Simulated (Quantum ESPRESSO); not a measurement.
# Infrared lines of CdSe

CdSe, cubic, space group F4̄3m (No. 216), with a = 5.997 Å. The modes were computed with LDA in Quantum ESPRESSO (a plane-wave cutoff of 680 eV and 10 × 10 × 10 k-points), at the computed lattice constants. Each line is drawn with a width of 8 cm⁻¹, chosen for the plot; the lines are those of transverse modes, and the longitudinal ones of polar modes lie higher.

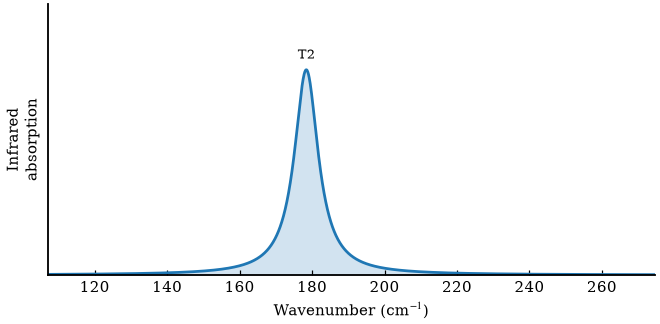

With two atoms in the primitive cell there are 3 optical modes. The two transverse ones lie at 178.4 cm⁻¹; the longitudinal one is lifted by its electric field.

Wall times in the study that this comes from, which may hold more runs than are used here (LDA, CdSe, 2 atoms, k-mesh 10×10×10, cutoff 50 Ry), on shared hosts:

| program | run | hardware | wall time |
| --- | --- | --- | --- |
| Quantum ESPRESSO's pw.x | SCF | 4 MPI ranks of Arm Neoverse V1 | 14 s |
| Quantum ESPRESSO's ph.x | phonons by linear response | 4 MPI ranks of Arm Neoverse V1 | 3.6 min |
| Quantum ESPRESSO's dynmat.x | zone-centre modes, IR and Raman | 1 thread of Arm Neoverse V1 | 0.45 s |

Each time is that of one step. Some steps read the files of earlier runs, which need not all be listed here.

[This study's Quantum ESPRESSO runs used version 7.5.]
